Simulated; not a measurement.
Si₃N₄: geometry relaxation (part 1 of 2)

The run: geometry relaxation of Si₃N₄ (14 atoms in the cell). Method and program: DFT, r2SCAN, plane-wave PAW, default files, scalar-relativistic, no spin polarisation.

The structure derives from an entry of the Crystallography Open Database. It belongs to a series of runs on one base structure; here: functional r2SCAN, ions relaxed at fixed cell.

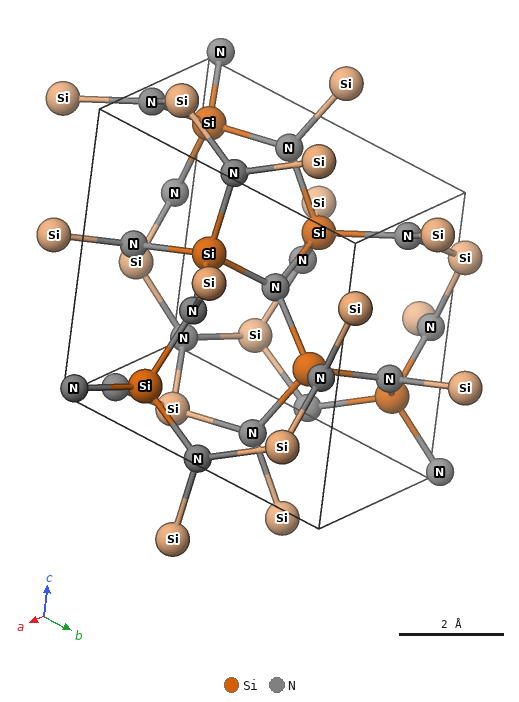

Fig. 1: The input geometry (ball-and-stick view of the cell of the calculation, seen slightly off an axis; neighbours outside the cell are drawn fainter).

**Key numbers**

| quantity | value |
| --- | --- |
| outcome | converged |
| space group (tolerance 0.01 Å) | I-43d (220) |
| electrons treated | 64 |
| free energy | −6929.4331 eV |
| Fermi energy | 11.445 eV |
| gap on the k-point mesh | 4.69 eV |
| pressure | −4.05 GPa |
| final volume | 135.72 Å³ |
| field gradient V_zz (10²¹ V/m²) | Si −0.10, Si −0.10, Si −0.10, Si −0.10, Si −0.10, Si −0.10, N −5.92, N −5.92 (the first 8 of 14 sites) |
| largest force (length of the vector) at the end | 0.027 eV/Å |
| final cell | a = 5.607 Å, b = 5.607 Å, c = 5.607 Å, α = 109.47°, β = 109.47°, γ = 109.47° |
| hardware | 4 threads of Arm Neoverse V2, 24 GiB of memory available, shared host |
| wall time | 12 s (CPU time 46 s) |
| peak memory | 0.84 GiB |

**Notes**

The program warns: the SCF threshold is looser than advised for the printed stress.

**Input file**
```yaml
crystal:
  lattice:
    - [-3.23735, 3.23735, 3.23735]
    - [3.23735, -3.23735, 3.23735]
    - [3.23735, 3.23735, -3.23735]
  atoms:
    - { symbol: Si, position: [0.25, 0.125, 0.875] }
    - { symbol: Si, position: [0.875, 0.25, 0.125] }
    - { symbol: Si, position: [0.75, 0.375, 0.625] }
    - { symbol: Si, position: [0.625, 0.75, 0.375] }
    - { symbol: Si, position: [0.125, 0.875, 0.25] }
    - { symbol: Si, position: [0.375, 0.625, 0.75] }
    - { symbol: "N", position: [0.5628, 0.5628, 0.5628] }
    - { symbol: "N", position: [0.4372, 0.5, 0.0] }
    - { symbol: "N", position: [0.5, 0.0, 0.9372] }
    - { symbol: "N", position: [0.0, 0.4372, 0.5] }
    - { symbol: "N", position: [0.9372, 0.5, 0.0] }
    - { symbol: "N", position: [0.0628, 0.0628, 0.0628] }
    - { symbol: "N", position: [0.0, 0.9372, 0.5] }
    - { symbol: "N", position: [0.5, 0.0, 0.4372] }
kpoints:
  mp_grid: { grid: [6, 6, 6] }
scf:
  occupations: { method: fermi_dirac, width: 0.01 }
hamiltonian:
  xc: r2scan
  pseudopotentials: { kind: paw }
output:
  forces: true
  stress: true
  populations: true
  efg:
    quadrupole_moments_barn: { "N": 0.02044 }
    contact_densities: true
relax:
  f_tol: 0.02
  max_steps: 60
```

Launched with:
```bash
dft run input.yaml --threads 4 --pin off --max-ram 8192MiB --backend cpu --events-out ev --progress --plain --runs-dir out
```

**The program's output**
```
Warning: output.stress: scf.convergence.dr2_threshold = 1e-7 eV (the SCF's general default) is looser than the 1.4e-9 eV advised for a printed stress (1e-10 eV for each atom of the cell: 14). What an SCF threshold leaves in a stress goes as its square root, and in the free energy as the threshold itself, and one threshold admits the most on a small cell: of the crystals measured, under no hybrid functional and no lock of the moments, on runs that ended without the residual-converged pass, on stresses that held no estimate of that error, the worst erred by over 100 MPa in a component at 1e-7 eV an atom and by under 5 at 1e-10. Every solve of this run answers to scf.convergence.dr2_threshold, and the tensor of one is reported: a single SCF on the reported geometry and on this run's grids (its basis.xc_grid and basis.ecutrho_ratio typed), with scf.convergence.dr2_threshold at 1.4e-9 eV or tighter, prints it and tightens no other solve. Else set scf.convergence.dr2_threshold to 1.4e-9 eV or tighter. The threshold is an SCF's pass mark: one that does not reach it within its budget of iterations ends unconverged, or closes short of it on a stop that the run arms, and scf.convergence.dr2_threshold's page says what that costs each kind of run
Engine: dft, aarch64-unknown-linux-gnu
Pseudopotentials: kind: paw
Pseudopotential: Si, paw, valence charge 4, recommended cutoff 500 eV (meta_gga), Si.paw
Pseudopotential: N, paw, valence charge 5, recommended cutoff 500 eV (meta_gga), N.paw
Functional definition: r2SCAN
  parameter k0 = 0.174
  parameter k1 = 0.065
  parameter a1 = 4.9479
  exchange = r2scan_x(k0 = k0, k1 = k1, a1 = a1)
  correlation = r2scan_c
Crystal: 14 atoms, lattice volume = 135.715 Å³
Basis set: ecut = 500 eV, 3463 PW (Γ), exchange–correlation on 180×180×180 points (64 copies of the dense FFT grid, shifted against one another)
Bands: 46, of which v1, the nominal top of the filled ones, is band 32 counted from 1 (31 counted from 0)
Symmetry: 24 space group operations
Space group: I-43d (ITA 220), of the structure as read, at distance tolerance 5.1e-5 Å
k-points: 16 of 216 (time reversal used)
Non-local potential: Si, projectors of the file, l = 0: 2, l = 1: 2, l = 2: 2
Non-local potential: N, projectors of the file, l = 0: 2, l = 1: 2, l = 2: 1
PAW form: soft (Blöchl's): semilocal exchange-correlation on the pseudo side does not see the compensation charge
PAW frozen core: Si, regenerated for the run's functional (the file was generated under x = pbe(κ = 0.804, μ = 0.2195149727645171), c = pbe(β = 0.06672455060314922))
PAW frozen core: N, regenerated for the run's functional (the file was generated under x = pbe(κ = 0.804, μ = 0.2195149727645171), c = pbe(β = 0.06672455060314922))
PAW one-centre angular grid: Si, 302 points (default); XC on 160 Gauss nodes
PAW one-centre angular grid: N, 302 points (default); XC on 160 Gauss nodes
Initial density: superposition of atomic densities (neutral atoms: chi_scale 0, normalization atom), corrected by the library's trained network
Initial wavefunctions: pseudopotential atomic-orbital guess
Functional: x = r2scan, c = r2scan; τ floored in thin density (d = 2e-4 eV/Å³)
SCF iter   1: F=—  HF=-6929.025761 eV  |F-HF|=—  |Δ(HF+E_count)|=         —  Δρ=7.85e-3  dr2=7.46e-2  dr2_τ=1.52e0  ethr=1.77e-3  ⟨swp⟩=7.0  Hψ=3569  notcnv=0  defer=23
preconditioner: auto → Resta (q_TF=auto, 2.407 Å⁻¹)  ε∞=3.8  [insulator: Δε(μ)=4.703 eV  Ē_g=15.145 eV  σ=0.010 eV  W_gap=1.00  n_scr=42 (ndim 8)  ℏωp=25.5 eV  f_vac=0.000  D(μ)=0.00/eV (n_scr^D=0)  ε∞_Penn≈3.8]
SCF iter   2: F=—  HF=-6929.436651 eV  |F-HF|=—  |Δ(HF+E_count)|=   4.11e-1  Δρ=5.78e-3  dr2=3.15e-2  dr2_τ=7.41e-4  ethr=1.17e-4  ⟨swp⟩=3.0  Hψ=1602  notcnv=0  defer=111
SCF iter   3: F=—  HF=-6929.432852 eV  |F-HF|=—  |Δ(HF+E_count)|=   3.80e-3  Δρ=1.28e-3  dr2=1.75e-3  dr2_τ=1.12e-4  ethr=4.92e-5  ⟨swp⟩=2.0  Hψ=1155  notcnv=0  defer=111
SCF iter   4: F=—  HF=-6929.433054 eV  |F-HF|=—  |Δ(HF+E_count)|=   2.01e-4  Δρ=2.03e-4  dr2=4.84e-5  dr2_τ=5.33e-6  ethr=2.74e-6  ⟨swp⟩=2.0  Hψ=1242  notcnv=0  defer=111
iter 5 did not close the SCF: its close was put off for the readings that it lacked (scf_convergence_deferred on its scf_iter line)
SCF iter   5: F=-6929.433059 eV  HF=-6929.433058 eV  |F-HF|=6.67e-7  |Δ(HF+E_count)|=   4.33e-6  Δρ=6.93e-5  dr2=3.99e-6  dr2_τ=4.59e-7  ethr=7.56e-8  ⟨swp⟩=2.0  Hψ=1136  notcnv=0  defer=111
SCF iter   6: F=-6929.433059 eV  HF=-6929.433059 eV  |F-HF|=5.16e-8  |Δ(HF+E_count)|=   1.56e-6  Δρ=1.69e-5  dr2=2.26e-7  dr2_τ=1.10e-8  ethr=6.24e-9  ⟨swp⟩=1.1  Hψ=2124  notcnv=0
SCF 1 converged in 6 iterations: F = -6929.433059 eV  dr2 = 2.26e-7
  greatest PAW one-centre occupation: 0.795 electrons in one spin orbital (limit 2), on the N atom at site 13 (counted from 0), in its partial waves of l = 0
relax step   1: F+E_penalty+E_count = -6929.43305945 eV  Δ(F+E_penalty+E_count) = +0.000e0 eV  max|allowed force component| = 1.576e-2 eV/Å  Δτ_max = 0.0000 Å  (6 SCF iters, dr2 threshold 1.00e-5 eV, accepted)
Initial density: handed on by an earlier stage of this run
Initial wavefunctions: those handed on with the density
iter 1 solved again at ethr=3.54e-10 eV; its pass at ethr=3.10e-3 eV (dr2=2.27e-7 eV) is discarded
SCF iter   1: F=—  HF=-6929.433059 eV  |F-HF|=—  |Δ(HF+E_count)|=         —  Δρ=1.69e-5  dr2=2.26e-7  dr2_τ=1.10e-8  ethr=3.54e-10  ⟨swp⟩=1.0  Hψ=1861  notcnv=0  defer=111
preconditioner: auto → Resta (q_TF=auto, 2.407 Å⁻¹)  ε∞=3.8  [insulator: Δε(μ)=4.687 eV  Ē_g=15.118 eV  σ=0.010 eV  W_gap=1.00  n_scr=42 (ndim 8)  ℏωp=25.5 eV  f_vac=0.000  D(μ)=0.00/eV (n_scr^D=0)  ε∞_Penn≈3.8]
SCF iter   2: F=-6929.433059 eV  HF=-6929.433059 eV  |F-HF|=4.31e-8  |Δ(HF+E_count)|=   3.95e-8  Δρ=9.60e-6  dr2=6.90e-8  dr2_τ=4.02e-9  ethr=1.56e-10  ⟨swp⟩=2.0  Hψ=2321  notcnv=0
SCF 2 converged in 2 iterations: F = -6929.433059 eV  dr2 = 6.90e-8
  greatest PAW one-centre occupation: 0.795 electrons in one spin orbital (limit 2), on the N atom at site 12 (counted from 0), in its partial waves of l = 0
relax step   2: F+E_penalty+E_count = -6929.43305949 eV  Δ(F+E_penalty+E_count) = -3.161e-8 eV  max|allowed force component| = 1.576e-2 eV/Å  Δτ_max = 0.0000 Å  (2 SCF iters, accepted)
NSCF: frozen V_eff on 16 k-points
the band table was solved once a step of the walk had ended and its energy, with any forces and stress, was formed, with the checks that follow a solve (3958 applications of the Hamiltonian). They found nothing against the state; the energy, forces and stress were not computed again (output.eigenvalues in the input reference)
iter 1 solved again at ethr=1.08e-10 eV; its pass at ethr=3.10e-3 eV (dr2=6.90e-8 eV) is discarded
SCF iter   1: F=—  HF=-6929.433059 eV  |F-HF|=—  |Δ(HF+E_count)|=         —  Δρ=9.60e-6  dr2=6.89e-8  dr2_τ=4.02e-9  ethr=1.08e-10  ⟨swp⟩=1.0  Hψ=2128  notcnv=0
SCF iter   2: F=-6929.433059 eV  HF=-6929.433059 eV  |F-HF|=1.96e-8  |Δ(HF+E_count)|=   2.76e-8  Δρ=5.76e-6  dr2=2.72e-8  dr2_τ=1.28e-9  ethr=1.08e-10  ⟨swp⟩=3.0  Hψ=1824  notcnv=0
SCF 3 converged in 2 iterations: F = -6929.433059 eV  dr2 = 2.72e-8
```

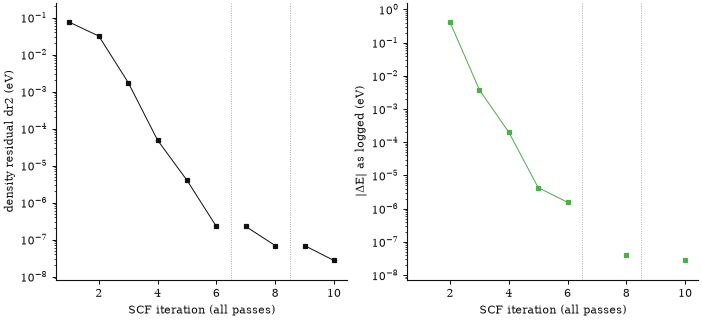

Fig. 2: Convergence of the self-consistent field: density residual dr2 and size of the energy change against the SCF iteration. Dotted lines part the SCF passes that the log prints in full.

```
NSCF: frozen V_eff on 16 k-points
the band table was solved once a step of the walk had ended and its energy, with any forces and stress, was formed, with the checks that follow a solve (3011 applications of the Hamiltonian). They found nothing against the state; the energy, forces and stress were not computed again (output.eigenvalues in the input reference)
SCF converged after 2 iterations
Free energy (F): -6929.433059 eV
Harris-Foulkes:  -6929.433059 eV  (|F-HF|=1.96e-8)
Internal energy: -6929.433059 eV  (E = F + TS)
E sigma→0 (E₀):  -6929.433059 eV
Fermi energy:    11.445188 eV
--- Per-component energies (eV) ---
  E_band       = 105.275997
  E_kinetic    = 1354.636107
  E_local      = -1752.702983  (includes V_loc(G=0)·N_el)
  E_nonlocal   = 497.004862
  E_hartree    = 565.767167
  E_xc         = -802.980912
  E_vxc        = -1001.089927  (∫ρ·V_xc dr)
  E_paw        = -4152.159791  (= ΣΔE_a)
  E_vpaw       = -177.671449  (= ΣTr[D̂ρ^β])
  E_aug_tail   = 0.000178  (compensation charges beyond the density's cutoff)
  E_vtau       = 53.563757  (kinetic-family band-sum trace: ∫τ·v_τ [+ j·A + Jᵃ·Aᵃ] dr)
  E_ewald      = -2638.302572
  E_core_change = -0.695115  (= ΣΔE_core)
  E_smearing   = -0.000000  (= −TS)
  E_closure    = 0.000000  (closes the sum)
  Σ components = -6929.433059   (vs F -6929.433059, Δ=0.00e0)
--- Forces (eV/Å), atoms counted from 1 ---
  atom   1  Si    -0.00000000     0.00000000    -0.00000000
  atom   2  Si     0.00000000    -0.00000000     0.00000000
  atom   3  Si     0.00000000    -0.00000000     0.00000000
  atom   4  Si    -0.00000000    -0.00000000    -0.00000000
  atom   5  Si    -0.00000000    -0.00000000    -0.00000000
  atom   6  Si     0.00000000     0.00000000     0.00000000
  atom   7  N      0.01575117     0.01575117     0.01575117
  atom   8  N      0.01575117    -0.01575117    -0.01575117
  atom   9  N     -0.01575117    -0.01575117     0.01575117
  atom  10  N     -0.01575117     0.01575117    -0.01575117
  atom  11  N      0.01575117    -0.01575117    -0.01575117
  atom  12  N      0.01575117     0.01575117     0.01575117
  atom  13  N     -0.01575117     0.01575117    -0.01575117
  atom  14  N     -0.01575117    -0.01575117     0.01575117
  max |Σ_I F_I| component: 6.25e-17 eV/Å
--- Stress (GPa, compression-positive) ---
       -4.053519       0.000000       0.000000
        0.000000      -4.053519       0.000000
        0.000000       0.000000      -4.053519
  P = ⅓ Tr σ = -4.0535 GPa (-40.535 kbar)
```
